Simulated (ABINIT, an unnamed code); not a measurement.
# A GW run on Ca3BiN (Pm-3m) in ABINIT, with inputs changed

What do changed inputs do to GW on Ca3BiN (Pm-3m)?

Method: LDA and many-body steps on it, plane waves, in ABINIT 10.8.3.

### 1. Starting point

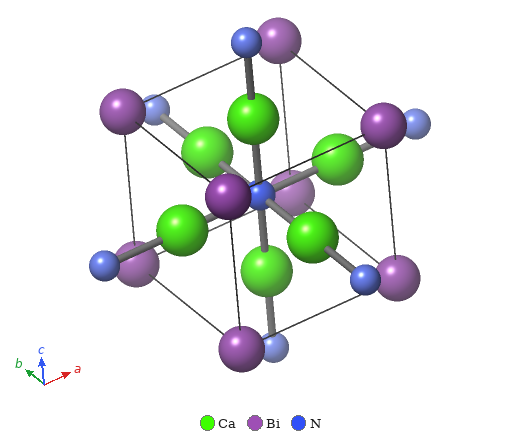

Start, viewed from a free direction; calcium green, bismuth purple, nitrogen blue. Some periodic images of atoms are drawn too.

As a file:

```cif
data_structure
_symmetry_space_group_name_H-M 'P 1'
_symmetry_Int_Tables_number 1
_cell_length_a 4.8884
_cell_length_b 4.8884
_cell_length_c 4.8884
_cell_angle_alpha 90.000
_cell_angle_beta 90.000
_cell_angle_gamma 90.000
_cell_volume 116.82
loop_
_atom_site_label
_atom_site_type_symbol
_atom_site_fract_x
_atom_site_fract_y
_atom_site_fract_z
_atom_site_occupancy
Ca1 Ca 0.00000 0.50000 0.50000 1
Ca2 Ca 0.50000 0.00000 0.50000 1
Ca3 Ca 0.50000 0.50000 0.00000 1
Bi4 Bi 0.00000 0.00000 0.00000 1
N5 N 0.50000 0.50000 0.50000 1
```

The cell and positions come from the Crystallography Open Database and are kept as given unless a step says otherwise. Spin-orbit coupling is left out unless a step names it.

### 2. Screening, 2×2×2 mesh, 102 bands, screening to 114.3 eV

This step: ABINIT 10.8.3; RPA screening on LDA, plane waves, norm-conserving pseudopotentials.

The RPA dielectric matrix is built and inverted for each q.

run.abi reads:

```
acell 3*1.0 Angstrom
rprim 
  4.888400000000 0.000000000000 0.000000000000
  0.000000000000 4.888400000000 0.000000000000
  0.000000000000 0.000000000000 4.888400000000
ntypat 3
znucl 20 83 7
natom 5
typat 1 1 1 2 3
xred 
  0.000000000000 0.500000000000 0.500000000000
  0.500000000000 0.000000000000 0.500000000000
  0.500000000000 0.500000000000 0.000000000000
  0.000000000000 0.000000000000 0.000000000000
  0.500000000000 0.500000000000 0.500000000000
pp_dirpath "pseudos"
pseudos "Ca.upf, Bi.upf, N.upf"
ecut 36
ngkpt 2 2 2
nshiftk 1
shiftk 0 0 0
kptopt 1
chksymbreak 0
istwfk *1
occopt 1
irdwfk 1
optdriver 3
nband 102
ecuteps 4.2
inclvkb 2
awtr 1
symchi 1
indata_prefix "in"
outdata_prefix "out"
tmpdata_prefix "tmp"
```

Command:

```sh
> OMP_NUM_THREADS=1 mpirun -n 4 abinit run.abi > log
```

The log of the run:

```text
.Version 10.8.3 of ABINIT. v10.8.2 released Aug 2026.

 Symmetries : space group Pm -3 m (#221); Bravais cP (primitive cubic)
[... echo of the input left out ...]
== DATASET  1 ==================================================================
-   mpi_nproc: 4, omp_nthreads: 1 (-1 if OMP is not activated)

--- !DatasetInfo
iteration_state: {dtset: 1, }
dimensions: {natom: 5, nkpt: 4, mband: 102, nsppol: 1, nspinor: 1, nspden: 1, mpw: 8217, }
cutoff_energies: {ecut:  36.0, pawecutdg:  -1.0, }
electrons: {nelect:   5.00000000E+01, charge:   0.00000000E+00, occopt:   1.00000000E+00, tsmear:   1.00000000E-02, }

 SCREENING: Calculation of the susceptibility and dielectric matrices

 Based on a program developped by R.W. Godby, V. Olevano, G. Onida, and L. Reining.
 Incorporated in ABINIT by V. Olevano, G.-M. Rignanese, and M. Torrent.
.Using double precision arithmetic ; gwpc =  8

[... cell and pseudopotentials left out ...]
--------------------------------------------------------------------------------

 ==== K-mesh for the wavefunctions ====
 Number of points in the irreducible wedge :     4
[... list of points left out ...]
 Together with 48 symmetry operations and time-reversal symmetry
 yields     8 points in the full Brillouin Zone.

 ==== Q-mesh for the screening function ====
 Number of points in the irreducible wedge :     4
[... list of points left out ...]
 Together with 48 symmetry operations and time-reversal symmetry
 yields     8 points in the full Brillouin Zone.

 setmesh: FFT mesh size selected  =    36x   36x   36
          total number of points  =        46656

 vcoul_init : cutoff-mode = AUXILIARY_FUNCTION
 q-points for optical limit:   1
     1)      0.000010    0.000020    0.000030

- screening: taking advantage of time-reversal symmetry
- Maximum band index for partially occupied states nbvw = 25
- Remaining bands to be divided among processors   nbcw = 77
- Number of bands treated by each node ~19

 Number of electrons calculated from density =   50.0000; Expected =   50.0000
 average of density, n =  0.063427
 r_s =    1.5555
 omega_plasma =   24.2936 [eV]

 calculating chi0 at frequencies [eV] :
  1    0.000000E+00    0.000000E+00
  2    0.000000E+00    2.429362E+01

--------------------------------------------------------------------------------
  q-point number  1        q = ( 0.000000, 0.000000, 0.000000) [r.l.u.]
--------------------------------------------------------------------------------
[... chi0 elements left out ...]
 For q-point:  0.000010 0.000020 0.000030
  dielectric constant = 309.8948
  dielectric constant without local fields = 366.8765

  Average fulfillment of the sum rule on Im[epsilon] for q-point    1 :     53.51  [%]
[... wings left out ...]
  q-point number  2        q = ( 0.500000, 0.000000, 0.000000) [r.l.u.]
--------------------------------------------------------------------------------
[... chi0 elements left out ...]
  Average fulfillment of the sum rule on Im[epsilon] for q-point    2 :     62.12  [%]

 [... 2 further q-points ...]
```

Wall time 22 s (4 MPI ranks of Arm Neoverse V1, shared host); peak memory 1.1 GiB; 86 s of CPU time.

This step gave:

```yaml
eps_infinity_with_local_fields_on_this_mesh_along_the_program_s_q_direction: 309.9
the_same_without_local_fields: 366.9
plasma_frequency: 24.29 eV
plane_waves_in_the_screening_matrix: 341
```

Local fields lower ε∞ by 16 %. The value itself is an artefact of the mesh, where one narrow direct gap carries too much weight.

### 3. Base

The self-energy is evaluated for the states that the input lists, and the levels follow from it, in one-shot runs by the linearised quasiparticle equation.

This step: G0W0 on LDA, plane waves, norm-conserving pseudopotentials.

Changes to run.abi since step 2:

```diff
@@ -26,8 +26,15 @@
 irdwfk 1
-optdriver 3
+optdriver 4
 nband 102
+gwcalctyp 0
+ecutsigx 36
+symsigma 1
+nkptgw 1
+kptgw 
+  0.0000000000 0.0000000000 0.0000000000
+bdgw 
+  23 27
 ecuteps 4.2
-inclvkb 2
-awtr 1
-symchi 1
+irdscr 1
+ppmodel 1
 indata_prefix "in"
```

The log of the run:

```text
.Version 10.8.3 of ABINIT. v10.8.2 released Aug 2026.

 Symmetries : space group Pm -3 m (#221); Bravais cP (primitive cubic)
[... echo of the input left out ...]
== DATASET  1 ==================================================================
-   mpi_nproc: 4, omp_nthreads: 1 (-1 if OMP is not activated)

--- !DatasetInfo
iteration_state: {dtset: 1, }
dimensions: {natom: 5, nkpt: 4, mband: 102, nsppol: 1, nspinor: 1, nspden: 1, mpw: 8217, }
cutoff_energies: {ecut:  36.0, pawecutdg:  -1.0, }
electrons: {nelect:   5.00000000E+01, charge:   0.00000000E+00, occopt:   1.00000000E+00, tsmear:   1.00000000E-02, }

 SIGMA: Calculation of the GW corrections

 Based on a program developped by R.W. Godby, V. Olevano, G. Onida, and L. Reining.
 Incorporated in ABINIT by V. Olevano, G.-M. Rignanese, and M. Torrent.
.Using double precision arithmetic ; gwpc =  8

[... cell and pseudopotentials left out ...]
--------------------------------------------------------------------------------

 ==== K-mesh for the wavefunctions ====
 Number of points in the irreducible wedge :     4
[... list of points left out ...]
 Together with 48 symmetry operations and time-reversal symmetry
 yields     8 points in the full Brillouin Zone.

 ==== Q-mesh for screening function ====
 Number of points in the irreducible wedge :     4
[... list of points left out ...]
 Together with 48 symmetry operations and time-reversal symmetry
 yields     8 points in the full Brillouin Zone.

 vcoul_init : cutoff-mode = AUXILIARY_FUNCTION
 q-points for optical limit:   1
     1)      0.000010    0.000020    0.000030
 setmesh: FFT mesh size selected  =    50x   50x   50
          total number of points  =       125000

 Number of electrons calculated from density =   50.0000; Expected =   50.0000
 average of density, n =  0.063427
 r_s =    1.5555
 omega_plasma =   24.2936 [eV]

 === KS Band Gaps ===
  >>>> For spin  1
   Minimum direct gap =   0.3368 [eV], located at k-point      :   0.0000  0.0000  0.0000
   Fundamental gap    =   0.3368 [eV], Top of valence bands at :   0.0000  0.0000  0.0000
                                       Bottom of conduction at :   0.0000  0.0000  0.0000
 SIGMA fundamental parameters:
 PLASMON POLE MODEL  1
 number of plane-waves for SigmaX                 8217
 number of plane-waves for SigmaC and W            341
 number of plane-waves for wavefunctions          8217
 number of bands                                   102
 number of independent spin polarizations            1
 number of spinorial components                      1
 number of k-points in IBZ                           4
 number of q-points in IBZ                           4
 number of symmetry operations                      48
 number of k-points in BZ                            8
 number of q-points in BZ                            8
 number of frequencies for dSigma/dE                 9
 frequency step for dSigma/dE [eV]                0.25
 number of omega for Sigma on real axis              0
 max omega for Sigma on real axis  [eV]           0.00
 zcut for avoiding poles [eV]                     0.10

 EPSILON^-1 parameters (SCR file):
 dimension of the eps^-1 matrix on file            341
 dimension of the eps^-1 matrix used               341
 number of plane-waves for wavefunctions          8217
 number of bands                                   102
 number of q-points in IBZ                           4
 number of frequencies                               2
 number of real frequencies                          1
 number of imag frequencies                          1

 matrix elements of self-energy operator (all in [eV])

 Perturbative Calculation

--- !SelfEnergy_ee
iteration_state: {dtset: 1, }
kpoint     : [   0.000,    0.000,    0.000, ]
spin       : 1
KS_gap     :    0.337
QP_gap     :    1.168
Delta_QP_KS:    0.832
data: !SigmaeeData |
     Band     E0 <VxcDFT>   SigX SigC(E0)      Z dSigC/dE  Sig(E)    E-E0       E
       23   6.020 -13.609 -16.157   2.694   0.776  -0.288 -13.496   0.113   6.133
       24   6.020 -13.609 -16.157   2.694   0.776  -0.288 -13.496   0.113   6.133
       25   6.020 -13.609 -16.157   2.694   0.776  -0.288 -13.496   0.113   6.133
       26   6.357 -10.000  -4.814  -4.007   0.802  -0.247  -9.055   0.945   7.302
       27   6.357 -10.000  -4.814  -4.007   0.802  -0.247  -9.055   0.945   7.302

== END DATASET(S) ==============================================================
================================================================================

 -outvars: echo values of variables after computation  --------
           etotal      0.0000000000E+00
            nband         102
             nkpt           4
          spgroup         221
 [... the other variables as echoed above ...]

 Calculation completed.
```

Elapsed: 6.8 s, on 4 MPI ranks; peak memory 0.93 GiB.

Numbers from this step:

```
G0W0 gap on the points computed              : 1.169 eV
starting gap on the mesh                     : 0.3369 eV
k of the valence top                         : 0, 0, 0
k of the conduction bottom                   : 0, 0, 0
Z at the valence top                         : 0.776
Z at the conduction bottom                   : 0.802
least direct G0W0 gap on the computed points : 1.169 eV
```

The gap on the mesh goes from 0.34 eV to 1.17 eV, a correction of +0.83 eV.

### 4. Contour deformation on a plasmon-pole file

Changes to run.abi since step 3:

```diff
@@ -28,3 +28,3 @@
 nband 102
-gwcalctyp 0
+gwcalctyp 2
 ecutsigx 36
@@ -38,3 +38,2 @@
 irdscr 1
-ppmodel 1
 indata_prefix "in"
```

The log of the run:

```text
.Version 10.8.3 of ABINIT. v10.8.2 released Aug 2026.

 Symmetries : space group Pm -3 m (#221); Bravais cP (primitive cubic)
================================================================================
 Values of the parameters that define the memory need of the present run
     intxc =       0    ionmov =       0      iscf =       7    lmnmax =       6
     lnmax =       6     mgfft =      50  mpssoang =       3    mqgrid =    3001
     natom =       5  nloc_mem =       1    nspden =       1   nspinor =       1
    nsppol =       1      nsym =      48    n1xccc =    2501    ntypat =       3
    occopt =       1   xclevel =       1
-    mband =         102        mffmem =           1         mkmem =           1
       mpw =        8217          nfft =      125000          nkpt =           4
================================================================================
  Rough estimation (10% accuracy) of disk space for files :
================================================================================

--------------------------------------------------------------------------------
------------- Echo of variables that govern the present computation ------------
--------------------------------------------------------------------------------
 -outvars: echo values of preprocessed input variables --------
            acell      1.8897261259E+00  1.8897261259E+00  1.8897261259E+00 Bohr

             bdgw          23      27
      chksymbreak           0
             ecut      3.60000000E+01 Hartree
          ecuteps      4.20000000E+00 Hartree
         ecutsigx      3.60000000E+01 Hartree
          ecutwfn      3.60000000E+01 Hartree
-          fftalg         312
        gwcalctyp           2
           irdscr           1
           irdwfk           1

[...]
setmesh: FFT mesh size selected  =    50x   50x   50
          total number of points  =       125000

 Number of electrons calculated from density =   50.0000; Expected =   50.0000
 average of density, n =  0.063427
 r_s =    1.5555
 omega_plasma =   24.2936 [eV]

 === KS Band Gaps ===
  >>>> For spin  1
   Minimum direct gap =   0.3368 [eV], located at k-point      :   0.0000  0.0000  0.0000
   Fundamental gap    =   0.3368 [eV], Top of valence bands at :   0.0000  0.0000  0.0000
                                       Bottom of conduction at :   0.0000  0.0000  0.0000
 SIGMA fundamental parameters:
 CONTOUR DEFORMATION
 number of plane-waves for SigmaX                 8217
 number of plane-waves for SigmaC and W            341
 number of plane-waves for wavefunctions          8217
 number of bands                                   102
 number of independent spin polarizations            1
 number of spinorial components                      1
 number of k-points in IBZ                           4
 number of q-points in IBZ                           4
 number of symmetry operations                      48
 number of k-points in BZ                            8
 number of q-points in BZ                            8
 number of frequencies for dSigma/dE                 9
 frequency step for dSigma/dE [eV]                0.25
 number of omega for Sigma on real axis              0
 max omega for Sigma on real axis  [eV]           0.00
 zcut for avoiding poles [eV]                     0.10

 EPSILON^-1 parameters (SCR file):
 dimension of the eps^-1 matrix on file            341
 dimension of the eps^-1 matrix used               341
 number of plane-waves for wavefunctions          8217
 number of bands                                   102
 number of q-points in IBZ                           4
 number of frequencies                               2
 number of real frequencies                          1
 number of imag frequencies                          1

 matrix elements of self-energy operator (all in [eV])

 Perturbative Calculation

--- !ERROR
message: |
    Fatal error

--- !ERROR
message: |
    Fatal error

--- from the log ---
Fatal error
```

Elapsed: 3.7 s, on 4 MPI ranks; peak memory 0.49 GiB.

The run stopped with an error after 3.7 s.

The fault put into this input: contour deformation on a plasmon-pole file.

### 5. Side by side

Times are wall times on 4 MPI ranks of Arm Neoverse V1, shared host, good to a factor of about two. A run's time includes the screening step that it read.

```tsv
run	mesh	bands	screening cutoff (eV)	DFT gap (eV)	gap on the mesh (eV)	direct (eV)	ε∞ used	time
base	2×2×2	102	114.3	0.337	1.169	1.169	309.89	28 s
```

### 6. Outcome

```json
{"base": "1.169 eV", "known limits": "not at the basis limit; exchange with frozen shells missing; screening runs away on this mesh; no spin-orbit coupling; coarse k mesh"}
```

In words: Bands and cutoff are finite, so the gap is not at the basis limit. The miss can reach some tenths of an eV and take either sign; the mesh is an error of its own. In the G0W0 run levels were corrected at 1 k point alone, so a gap called «on the mesh» is the least over those, and an edge elsewhere would be missed. The 2×2×2 mesh is coarse for this cell, which bears on the long-range parts of exchange and screening. Where an edge is built on 6p states of lead, bismuth or thallium, scalar-relativistic gaps usually stand too wide, by a few tenths to over one eV. The norm-conserving file of at least one element keeps a d shell over frozen s and p shells of the same row. Exchange with those shells is missing from the self-energy, an error of 0.3 to 0.9 eV in cases checked, whose sign depends on which edge lies on those atoms. On this mesh the RPA ε∞ passes 90, more than nearly any semiconductor shows; a coarse mesh does this where one point with a narrow direct gap carries much weight. The screening is then too strong, and the G0W0 gap should not be taken as the material's. The many-body steps are scalar-relativistic: spin-orbit coupling is not in them.

[Paths, hosts, dates, memory and timing lines, banners, echoed tables and standing remarks are left out of the program output.]

[Logs are printed without paths, hosts, clocks, repeated set-up lines and the standing remarks that a program may print on its own settings, such as how far it seeks lower states.]

[Runs of the session that timed out or met a known fault of the program may be left out.]

[Hosts, paths, dates, database ids (printed as entryN), source tags and the programs' standing remarks are cut or masked in the printed files.]

[G0W0 gaps are taken among the corrected bands and points alone; a level outside them can change the order at an edge.]

[Where the unnamed code stands beside ABINIT at settings called matched, ABINIT's density can come from a denser mesh and the files from another edition; pairs whose starting gaps differed by over 0.03 eV were left out, so agreement reads better than it is.]
